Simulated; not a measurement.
**EuCuSF (P4/nmm): melt, quench and glass**

Aim: pack the atoms of EuCuSF (P4/nmm) at random at 1.08 times the crystal's volume, melt them at 1870 K, quench, and relax to a glass.

All numbers below are computed with an electronic-structure code (DFT PBEsol, scalar-relativistic, plane waves, PAW).

2 further runs of the same task are left out: 2 set aside as unsound or not needed.

## 1. The starting structure

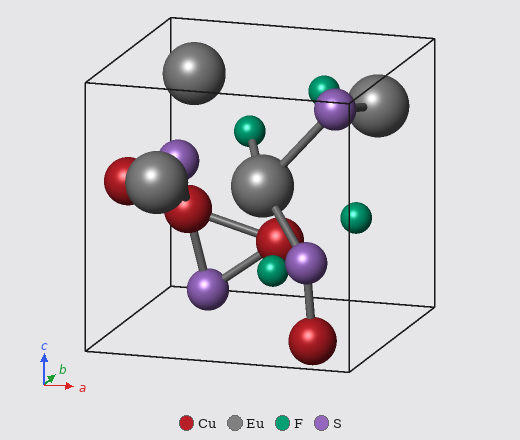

The starting structure, seen slightly off an axis (copper red, europium grey, fluorine teal, sulfur purple). Each atom of the cell is drawn once.

Coordinates:

```
Cu Eu F S
1.0
     6.46023    0.00000    0.00000
     0.00000    6.46023    0.00000
     0.00000    0.00000    6.46023
Cu Eu F S
4 4 4 4
Direct
  0.81329 0.06735 0.06230
  0.07606 0.88429 0.29841
  0.03172 0.31973 0.53504
  0.40891 0.93385 0.19170
  0.55247 0.28614 0.56600
  0.30208 0.25919 0.97151
  0.87613 0.63597 0.80505
  0.24452 0.99800 0.62475
  0.52481 0.49345 0.19744
  0.43581 0.49674 0.70987
  0.79318 0.63930 0.38050
  0.56860 0.95810 0.75721
  0.82031 0.31003 0.86596
  0.78754 0.07162 0.34894
  0.14302 0.91131 0.99759
  0.12542 0.61679 0.54675
```

The host was relaxed before at PBEsol: a = 3.839 Å, b = 3.839 Å, c = 8.470 Å, α = 90.00°, β = 90.00°, γ = 90.00° (conventional cell), 15.603 Å³/atom.

## 2. Relaxing the overlaps of the random packing

Input file input.yaml:

```yaml
crystal:
  lattice:
    - [6.4602263924, 0.0, 0.0]
    - [0.0, 6.4602263924, 0.0]
    - [0.0, 0.0, 6.4602263924]
  atoms:
    - { symbol: Cu, position: [0.8132896313, 0.0673470534, 0.0622994211] }
    - { symbol: Cu, position: [0.076062308, 0.88428693, 0.2984138856] }
    - { symbol: Cu, position: [0.0317190673, 0.3197305979, 0.5350365282] }
    - { symbol: Cu, position: [0.4089059251, 0.9338505606, 0.1916975085] }
    - { symbol: Eu, position: [0.5524696934, 0.2861415301, 0.5660034177], spin: 7.28 }
    - { symbol: Eu, position: [0.3020764676, 0.259192618, 0.9715145131], spin: 7.28 }
    - { symbol: Eu, position: [0.8761294864, 0.6359746045, 0.8050542084], spin: 7.28 }
    - { symbol: Eu, position: [0.2445209917, 0.9979962989, 0.6247510721], spin: 7.28 }
    - { symbol: F, position: [0.5248061119, 0.4934458802, 0.19744283] }
    - { symbol: F, position: [0.4358112924, 0.4967428256, 0.7098687836] }
    - { symbol: F, position: [0.7931806988, 0.6392995166, 0.3804957189] }
    - { symbol: F, position: [0.5686009434, 0.9581033279, 0.7572055386] }
    - { symbol: S, position: [0.8203148965, 0.3100254071, 0.8659640954] }
    - { symbol: S, position: [0.7875423212, 0.0716197328, 0.3489381753] }
    - { symbol: S, position: [0.1430198902, 0.9113110826, 0.9975910669] }
    - { symbol: S, position: [0.125424977, 0.6167925002, 0.5467540491] }
basis:
  ecutwfc: 420
kpoints:
  mp_grid: { grid: [1, 1, 1] }
hamiltonian:
  xc: pbesol
scf:
  occupations: { method: gaussian, width: 0.1 }
  lower_state_search: "off"
  convergence: { dr2_threshold: 0.0001 }
output:
  forces: true
  stress: false
  eigenvalues: true
  populations: true
  hubbard: { sites: [{ species: Eu, l: f }] }
magnetization:
  spin_polarized: true
relax:
  adjacent_minimum: "off"
  f_tol: 0.3
  max_steps: 10
```

Command:

```sh
dft run input.yaml --threads 8 --pin off --max-ram 14336MiB --backend cpu --events-out ev --progress --plain --runs-dir out
```

Output:

```text
Warning: scf.convergence.dr2_threshold = 1e-4 eV is looser than this run's default, which is 1e-7 eV or tighter. The error in the forces grows as the threshold's square root, so leave the key out unless less accurate forces are enough
Warning: RAYON_NUM_THREADS=8 ignored (pool sized by the plan → 8); use --threads N
Eu: projections on atomic orbitals take those of the free atom [Kr 4d10] 4f7 5s2 5p6 5d0 6s2, of charge +0.00 (hamiltonian.pseudopotentials.projection_atoms); the dataset's partial waves leave at most 1.0e-3 of an orbital's norm unspanned inside its sphere
Engine: dft, aarch64-unknown-linux-gnu
Pseudopotentials: kind: paw
Pseudopotential: Cu, paw, valence charge 19, recommended cutoff 420 eV (normal), Cu.paw
Pseudopotential: Eu, paw, valence charge 17, recommended cutoff 420 eV (normal), Eu.paw
Pseudopotential: F, paw, valence charge 7, recommended cutoff 420 eV (normal), F.paw
Pseudopotential: S, paw, valence charge 6, recommended cutoff 420 eV (normal), S.paw
Functional definition: PBEsol
  exchange = pbesol_x
  correlation = pbesol_c
Crystal: 16 atoms, lattice volume = 269.614 Å³
Basis set: ecut = 420 eV, 5257 PW (Γ), exchange–correlation on 90×90×90 points (8 copies of the dense FFT grid, shifted against one another)
Bands: 136, of which v1, the nominal top of the filled ones, is band 98 counted from 1 (97 counted from 0)
Symmetry: 1 space group operations
Space group: P1 (ITA 1), of the structure as read, at distance tolerance 6.5e-5 Å
Magnetic group: BNS 1.1 (UNI 1), of the structure as read, at distance tolerance 6.5e-5 Å
k-points: 1
Non-local potential: Cu, projectors of the file, l = 0: 3, l = 1: 2, l = 2: 3, l = 3: 1
Non-local potential: Eu, projectors of the file, l = 0: 3, l = 1: 2, l = 2: 2, l = 3: 3
Non-local potential: F, projectors of the file, l = 0: 2, l = 1: 2, l = 2: 1
Non-local potential: S, projectors of the file, l = 0: 2, l = 1: 2, l = 2: 2
PAW form: soft (Blöchl's): semilocal exchange-correlation on the pseudo side does not see the compensation charge
PAW frozen core: Cu, regenerated for the run's functional, and the local potential with it (the file was generated under x = pbe(κ = 0.804, μ = 0.2195149727645171), c = pbe(β = 0.06672455060314922))
PAW frozen core: Eu, regenerated for the run's functional, and the local potential with it (the file was generated under x = pbe(κ = 0.804, μ = 0.2195149727645171), c = pbe(β = 0.06672455060314922))
PAW frozen core: F, regenerated for the run's functional, and the local potential with it (the file was generated under x = pbe(κ = 0.804, μ = 0.2195149727645171), c = pbe(β = 0.06672455060314922))
PAW frozen core: S, regenerated for the run's functional, and the local potential with it (the file was generated under x = pbe(κ = 0.804, μ = 0.2195149727645171), c = pbe(β = 0.06672455060314922))
PAW one-centre angular grid: Cu, 590 points (default); XC on 64 Gauss nodes
PAW one-centre angular grid: Eu, 590 points (default); XC on 64 Gauss nodes
PAW one-centre angular grid: F, 110 points (default); XC on 64 Gauss nodes
PAW one-centre angular grid: S, 110 points (default); XC on 64 Gauss nodes
Initial density: superposition of atomic densities (chi_scale 0.1, normalization cell, long waves 68 % of neutral atoms (reshape's long-wave potential 1.68 eV rms, cloud 1.89 Å wide))
Starting moments: Σ|m| = 29.12 μB on 4 of 16 sites
Initial wavefunctions: pseudopotential atomic-orbital guess
Functional: x = pbesol(κ = 0.804, μ = 0.12345679012345678), c = pbesol(β = 0.046)
SCF iter   1: F=—  HF=-67798.094094 eV  |F-HF|=—  |Δ(HF+E_count)|=         —  Δρ=2.92e-1 (↑2.92e-1 ↓2.55e-1)  dr2=8.48e2  dr2_m=7.37e1  M=26.919 μB ∫|m|=28.036 μB  β_m=0.30  ethr=3.10e-3  ⟨swp⟩=6.5  Hψ=1149  notcnv=0
preconditioner: auto → Kerker (q_TF=auto, 2.587 Å⁻¹)  [metal: Δε(μ)=0.043 eV  Ē_g=11.448 eV  σ=0.100 eV  W_gap=0.23  n_scr=80 (ndim 8)  ℏωp=28.2 eV  f_vac=0.037  D(μ)=22.07/eV (n_scr^D=250)]
[... 33 lines left out ...]
SCF iter  30: F=—  HF=-67755.290102 eV  |F-HF|=—  |Δ(HF+E_count)|=   9.70e-6  Δρ=3.68e-4 (↑3.68e-4 ↓1.77e-5)  dr2=4.44e-4  dr2_m=8.29e-5  M=26.017 μB ∫|m|=27.693 μB  β_m=0.18  ethr=1.33e-7  ⟨swp⟩=1.0  Hψ=236  notcnv=0  defer=36
SCF iter  31: F=-67755.290039 eV  HF=-67755.290092 eV  |F-HF|=5.31e-5  |Δ(HF+E_count)|=   1.00e-5  Δρ=1.28e-4 (↑1.28e-4 ↓1.74e-5)  dr2=5.64e-5  dr2_m=9.92e-6  M=26.017 μB ∫|m|=27.692 μB  ethr=5.10e-8  ⟨swp⟩=12.0  Hψ=1496  notcnv=0
SCF 1 converged in 31 iterations: F = -67755.290039 eV  dr2 = 5.64e-5
relax step   1: F+E_penalty+E_count = -67755.29003858 eV  Δ(F+E_penalty+E_count) = +0.000e0 eV  max|allowed force component| = 8.127e0 eV/Å  Δτ_max = 0.0000 Å  (31 SCF iters, accepted)
[... 26 lines left out ...]
relax step   2: F+E_penalty+E_count = -67760.24414967 eV  Δ(F+E_penalty+E_count) = -4.954e0 eV  max|allowed force component| = 3.932e0 eV/Å  Δτ_max = 0.1948 Å  (19 SCF iters, accepted)
[... 103 lines left out ...]
relax step   5: F+E_penalty+E_count = -67766.98199141 eV  Δ(F+E_penalty+E_count) = -1.435e0 eV  max|allowed force component| = 7.917e-1 eV/Å  Δτ_max = 0.1981 Å  (28 SCF iters, accepted)
[... 181 lines left out ...]
relax step  10: F+E_penalty+E_count = -67770.08193341 eV  Δ(F+E_penalty+E_count) = -6.108e-1 eV  max|allowed force component| = 7.660e-1 eV/Å  Δτ_max = 0.1972 Å  (29 SCF iters, accepted)
Step failed. What follows is not a result of the run: it is the report of the last solve that finished, which converged after 29 SCF iterations.
Magnetization: 26.8283 μB (111.4141 up, 84.5859 down)
Absolute magnetization: 27.4203 μB (∫|ρ↑−ρ↓|, with the PAW one-centre terms)
Spin contamination: 0.2545 ħ² per cell (⟨S²⟩ above its minimum at these occupations)
Per-site moments (μB) at R_I (Å): [(-0.02316821054839579, 0.8909256321048624), (-0.021509324329320848, 0.8811408765546397), (-0.009478350241687243, 0.8690089155158955), (0.011417976776305886, 0.9704602577488242), (6.293009634986694, 0.9063507976280787), (6.366105544837783, 0.9461569809208497), (6.378822707923468, 0.9244959852083677), (6.35257107705307, 0.9359611791047472), (-0.00982059153516817, 0.9461569809208497), (-0.0077939258362956934, 0.9551125382793737), (-0.01292145427715693, 0.9063507976280787), (-0.00892954039302713, 0.9359611791047472), (-0.04114213644792359, 0.8909256321048624), (-0.010132598779761422, 0.8918824265674018), (-0.03943447871992285, 0.8811408765546397), (-0.0306878762717599, 0.8690089155158955)]
Free energy (F): -67770.081933 eV
Harris-Foulkes:  -67770.082018 eV  (|F-HF|=8.50e-5)
Internal energy: -67769.940424 eV  (E = F + TS)
E sigma→0 (E₀):  -67770.011179 eV
Entropy (-TS):   -0.141510 eV (-8.844 meV/atom)
Fermi energy:    11.409139 eV
--- Per-component energies (eV) ---
  E_band       = -1753.991795
  E_kinetic    = 3901.713363
  E_local      = -32016.471494  (includes V_loc(G=0)·N_el)
  E_nonlocal   = 3855.263183
  E_hartree    = 13762.243777
  E_xc         = -1776.929052
  E_vxc        = -2049.668445  (∫ρ·V_xc dr)
  E_paw        = -34757.373723  (= ΣΔE_a)
  E_vpaw       = -2969.180179  (= ΣTr[D̂ρ^β])
  E_aug_tail   = 0.009184  (compensation charges beyond the density's cutoff)
  E_ewald      = -20741.985362
  E_core_change = 3.589701  (= ΣΔE_core)
  E_smearing   = -0.141510  (= −TS)
  E_closure    = 0.000000  (closes the sum)
  Σ components = -67770.081933   (vs F -67770.081933, Δ=0.00e0)
--- Forces (eV/Å), atoms counted from 1 ---
  atom   1  Cu    -0.11360342     0.20815056    -0.11035096
  atom   2  Cu    -0.08486496     0.19540793     0.32770434
  atom   3  Cu     0.13374689    -0.19036198     0.25902401
  atom   4  Cu    -0.12449229     0.13101711    -0.00762371
  atom   5  Eu     0.13659824    -0.30351821     0.08817711
  atom   6  Eu    -0.02096969     0.01990170     0.00290689
  atom   7  Eu     0.07398071    -0.11953166     0.76578973
  atom   8  Eu     0.65880654    -0.49525434    -0.00553312
  atom   9  F      0.26769033     0.04656591    -0.20590495
  atom  10  F     -0.40835647     0.02053493     0.19393578
  atom  11  F     -0.35217503     0.25669019     0.09954424
  atom  12  F     -0.13566667     0.13946542    -0.13113911
  atom  13  S      0.08021733     0.20718728    -0.14140628
  atom  14  S     -0.32631390    -0.22432639    -0.65168584
  atom  15  S      0.16464440     0.20366801    -0.09354235
  atom  16  S      0.05787466    -0.09459416    -0.39320259
  max |Σ_I F_I| component: 7.12e-3 eV/Å
--- Band table (eV) ---
[... 2 lines left out ...]
End of that report.
Error: geometry relaxation did not converge after 10 steps: max|allowed force component| = 7.66e-1 eV/Å (threshold 3.0e-1). Raise `relax.max_steps` over both its present limit and 10, loosen `relax.f_tol`, or start from a geometry closer to equilibrium. Where this run's directory can be resumed (`checkpoint.write`), a resume goes on for up to `relax.max_steps` more
```

It took 37 s on 8 threads of Arm Neoverse V1, shared host; peak memory 0.61 GiB.

The steps of the relaxation:

| step | energy from step 1 (eV/cell) | largest force component (eV/Å) |
| --- | --- | --- |
| 1 | 0.0000 | 8.1272 |
| 2 | -4.9541 | 3.9325 |
| 3 | -8.1592 | 2.3932 |
| 4 | -10.2565 | 1.7371 |
| 5 | -11.6920 | 0.7917 |
| 6 | -12.4863 | 0.5697 |
| 7 | -12.9774 | 0.5497 |
| 8 | -13.5284 | 0.5685 |
| 9 | -14.1811 | 0.7128 |
| 10 | -14.7919 | 0.7660 |

Step 1 is the start. It did not converge within 10 steps.

The atom that moved most is F11, by 1.32 Å.

## 3. The hot run at 1870 K

Input file input.yaml:

```yaml
crystal:
  lattice:
    - [6.4602263924, 0.0, 0.0]
    - [0.0, 6.4602263924, 0.0]
    - [0.0, 0.0, 6.4602263924]
  atoms:
    - { symbol: Cu, position: [0.8496242495, 0.1382202334, 0.0704696666] }
    - { symbol: Cu, position: [0.0285977594, 0.789034732, 0.2643247924] }
    - { symbol: Cu, position: [0.0163063945, 0.2271567451, 0.4219876881] }
    - { symbol: Cu, position: [0.4542151965, 0.9653302564, 0.196888456] }
    - { symbol: Eu, position: [0.5634842773, 0.3488972155, 0.5051290468], spin: 7.28 }
    - { symbol: Eu, position: [0.2727173775, 0.3555372305, 1.0486126319], spin: 7.28 }
    - { symbol: Eu, position: [0.7709403197, 0.7090601353, 0.860920448], spin: 7.28 }
    - { symbol: Eu, position: [0.3138979777, 0.8583508786, 0.6126724916], spin: 7.28 }
    - { symbol: F, position: [0.5644052977, 0.5122791059, 0.1767213609] }
    - { symbol: F, position: [0.4477223899, 0.5376652131, 0.7943254134] }
    - { symbol: F, position: [0.6622719917, 0.6731163485, 0.5334224825] }
    - { symbol: F, position: [0.5632698885, 1.0225582818, 0.7976291676] }
    - { symbol: S, position: [0.9254929529, 0.3022796542, 0.7892186265] }
    - { symbol: S, position: [0.774208007, 0.0021510082, 0.3667995293] }
    - { symbol: S, position: [0.1561395745, 0.9118476106, 0.9850721342] }
    - { symbol: S, position: [0.1405808318, 0.5283757554, 0.4348366186] }
basis:
  ecutwfc: 420
kpoints:
  mp_grid: { grid: [1, 1, 1] }
hamiltonian:
  xc: pbesol
scf:
  occupations: { method: gaussian, width: 0.1 }
  lower_state_search: "off"
  convergence: { dr2_threshold: 1.0e-06 }
output:
  forces: true
  stress: true
  eigenvalues: true
  populations: true
magnetization:
  spin_polarized: true
md:
  timestep: 2.0
  n_steps: 240
  ensemble: nvt_langevin
  friction: 0.04
  temperature: 1870
  initial_velocities: maxwell_boltzmann
  seed: 627461
```

Command:

```sh
dft run input.yaml --threads 8 --pin off --max-ram 14336MiB --backend cpu --events-out ev --progress --plain --runs-dir out
```

Output (excerpt; [...] marks lines left out):

```text
Warning: md: disabling space-group detection — thermal motion breaks the input geometry's symmetry, so no spatial operation reduces the k-mesh or symmetrises the density; time reversal is kept, so that k and −k are solved as one point where they differ and the mesh holds both, and exact [...]
Warning: scf.convergence.dr2_threshold = 1e-6 eV is looser than this run's default, which is 1e-7 eV or tighter. The error in the forces grows as the threshold's square root, so leave the key out unless less accurate forces are enough
Warning: output.stress: scf.convergence.dr2_threshold = 1e-6 eV is looser than the 1.6e-9 eV advised for a printed stress (1e-10 eV for each atom of the cell: 16). What an SCF threshold leaves in a stress goes as its square root, and in the free energy as the threshold itself, and one [...]
Warning: RAYON_NUM_THREADS=8 ignored (pool sized by the plan → 8); use --threads N
[...]
[... 1 set-up line as earlier in the session ...]
k-points: 1
[...]
Starting moments: Σ|m| = 29.12 μB on 4 of 16 sites
[...]
SCF iter   1: F=—  HF=-67785.358631 eV  |F-HF|=—  |Δ(HF+E_count)|=         —  Δρ=2.55e-1 (↑2.55e-1 ↓2.09e-1)  dr2=1.79e2  dr2_m=1.01e2  M=27.998 μB ∫|m|=29.203 μB  β_m=1.00  ethr=3.10e-3  ⟨swp⟩=6.0  Hψ=1070  notcnv=0  defer=1
[...]
spin=Collinear: Resta preconditioning applied to the charge; magnetization (m = ρ↑ − ρ↓) channel mixes plain (no charge-response kernel on spin).
[...]
spin-set hold released at iteration 15 (site moments' squared step at or under half its running peak, from the soft ceiling on): the magnetisation degrees of freedom join the quasi-Newton model from the next iteration; the mixer history was flushed
[...]
SCF iter  41: F=—  HF=-67770.082013 eV  |F-HF|=—  |Δ(HF+E_count)|=   9.77e-7  Δρ=8.04e-5 (↑8.04e-5 ↓6.60e-6)  dr2=2.14e-5  dr2_m=3.99e-6  M=26.815 μB ∫|m|=27.407 μB  β_m=0.23  ethr=6.33e-8  ⟨swp⟩=1.5  Hψ=275  notcnv=0  defer=35
```

## 4. The log goes on: melt, thermostat set to 1870 K

The log, continued (excerpt; [...] marks lines left out):

```text
SCF iter  42: F=—  HF=-67770.082013 eV  |F-HF|=—  |Δ(HF+E_count)|=   2.18e-7  Δρ=6.30e-5 (↑6.30e-5 ↓6.83e-6)  dr2=1.35e-5  dr2_m=2.40e-6  M=26.816 μB ∫|m|=27.407 μB  β_m=0.20  ethr=1.09e-8  ⟨swp⟩=1.5  Hψ=283  notcnv=0  defer=35
[...]
md step    90: t =   180.00 fs  T =  2054.1 K  F+E_penalty+E_count = -67767.16070021 eV  E_kin = 4.248168 eV  P_inst = 12.3225 GPa  (20 SCF iters)
[...]
md step   119: t =   238.00 fs  T =  2066.0 K  F+E_penalty+E_count = -67768.70982247 eV  E_kin = 4.272755 eV  P_inst = 9.7282 GPa  (34 SCF iters)
md step   120: t =   240.00 fs  T =  2288.6 K  F+E_penalty+E_count = -67768.65337097 eV  E_kin = 4.733272 eV  P_inst = 10.0074 GPa  (28 SCF iters)
```

## 5. The output, continued: melt, thermostat set to 1870 K

Output, continued (excerpt; [...] marks lines left out):

```text
md step   121: t =   242.00 fs  T =  2394.3 K  F+E_penalty+E_count = -67768.61316556 eV  E_kin = 4.951868 eV  P_inst = 10.1950 GPa  (30 SCF iters)
[...]
md step   151: t =   302.00 fs  T =  2075.6 K  F+E_penalty+E_count = -67767.03760555 eV  E_kin = 4.292667 eV  P_inst = 9.6984 GPa  (23 SCF iters)
[...]
  atom   2  Cu    -0.15849607     0.62409713    -0.86643598
  atom   3  Cu    -0.69569311     0.20063901    -1.64226353
  atom   4  Cu    -0.09500782    -1.12837367     0.52608233
  atom   5  Eu    -0.90016560    -2.95650178     2.10417559
  atom   6  Eu     1.51755172    -0.38300779    -1.54635107
  atom   7  Eu     1.03532775     0.19394148     1.31956071
  atom   8  Eu     0.12549768    -1.90552560    -0.09323268
[...]
--- Stress (GPa, compression-positive) ---
        7.228903       0.440346       0.823792
```

## 6. The output, continued: melt, thermostat set to 1870 K

Output, continued (excerpt; [...] marks lines left out):

```text
        0.440346       8.102734      -2.200491
        0.823789      -2.200493      14.260686
  P = ⅓ Tr σ = 9.8641 GPa (98.641 kbar)
--- Band table (eV) ---
[...]
--- MD trajectory: 240 steps, t = 0.0 → 480.0 fs ---
  final state: T = 2265.1 K   F+E_penalty+E_count = -67768.00836168 eV   E_kin = 4.684516 eV
--- Löwdin populations: 16 sites ---
  site symbol       q [e]    m [muB]
     0     Cu     18.3081    -0.0177
[...]
     3     Cu     18.5389    -0.0483
     4     Eu     16.7348     6.4878
     5     Eu     16.8730     6.7230
     6     Eu     16.4518     6.7204
     7     Eu     16.9471     6.5831
     8      F      7.3080     0.0081
     9      F      7.2927    -0.0061
    10      F      7.3352    -0.0028
    11      F      7.3488    -0.0078
    12      S      6.2748    -0.0595
    13      S      6.4502    -0.0692
    14      S      6.3859    -0.1828
    15      S      6.2812    -0.0997
  spilling = 0.003632 (of n_electrons = 196.000000)
```

Run time: 11 min. Hardware: 8 threads of Arm Neoverse V1, shared host; peak memory 0.62 GiB.

[end of part 1 of 3]
